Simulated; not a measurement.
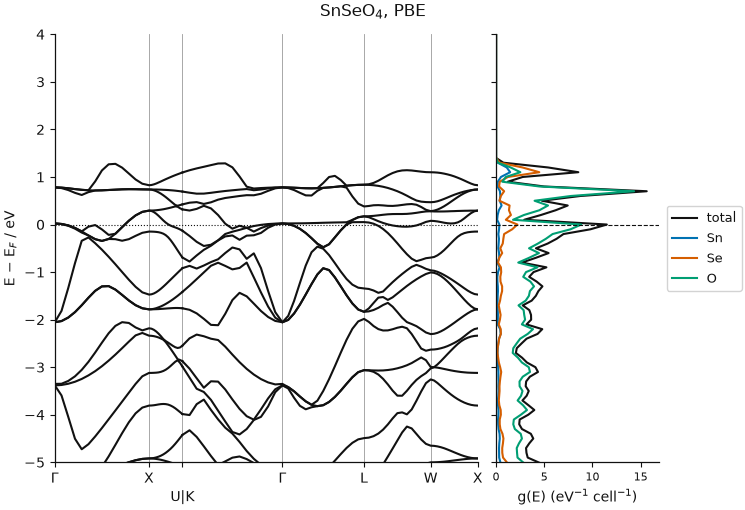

Band structure and density of states. Energies are counted from the Fermi level. The partial curves are projected on Löwdin-orthogonalised atomic shells.

> What lattice type does the k path imply?

A face-centred cubic lattice: the path Γ–X–U|K–Γ–L–W–X runs through the special points of its Brillouin zone.

Calculation on SnSeO$_{4}$, space group F-43m (No. 216), 6 atoms in the cell.

Computed with an electronic-structure code: DFT PBE, scalar-relativistic, plane waves, PAW, no spin polarisation, 10×10×10 k mesh.

> Is there a gap at the Fermi level?

A metal: bands cross the Fermi level along this path.

> What is the density of states at the Fermi level?

The density of states at the Fermi level isn't well fixed here: it changes fast, and within 0.3 eV it runs from 2.9 to 11 per eV and cell.

> Where is the tallest peak in the window, and which states make it?

The tallest peak in the window is at 0.7 eV; by projected weight it is O (90 %).

> Which levels at X lie nearest to the Fermi level?

At X the nearest levels lie 0.15 eV below and 0.29 eV above the Fermi level.

The structure is an invented one, so it need not be a known or stable phase.

Time and hardware: the PBE single point behind this (6 atoms in its input) needed 81 s of wall time on one thread of Intel Xeon Platinum 8488C (Sapphire Rapids), with a peak memory of 0.5 GiB. Launch command: `dft run input.yaml --threads 1 --pin off --max-ram 2048MiB --backend cpu --events-out ev --progress --plain --runs-dir out`. The host was shared with other jobs. The program was a development build.
